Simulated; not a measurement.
# Band structure of In

A slab with the composition In, 11.7 Å thick; a = 3.377 Å and b = 4.598 Å in the plane at 132.9°. These bands were calculated with the PBE functional and spin–orbit coupling (a plane-wave cutoff of 420 eV and 16 × 16 × 1 k-points). Zero is the Fermi level.

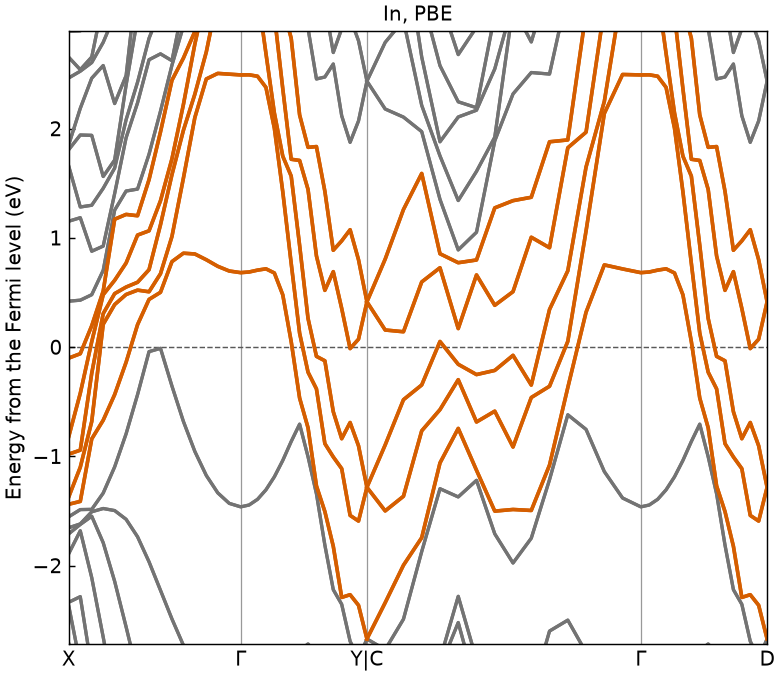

Five bands cross the Fermi level on these lines, each for both spins, so there is no gap. The lowest of them runs from −2.67 eV at Y and D to 0.86 eV between Γ and X (about 33 % of the way from Γ). Another, higher up, runs from −1.59 eV between Y and Γ (about 7 % of the way from Y) to 2.51 eV between Γ and X (about 13 % of the way from Γ).

Run time: 13 min on 2 threads of Arm Neoverse V1, shared host (SCF and bands, PBE, spin-orbit, In, 6 atoms, k-mesh 16×16×1, cutoff 420 eV).
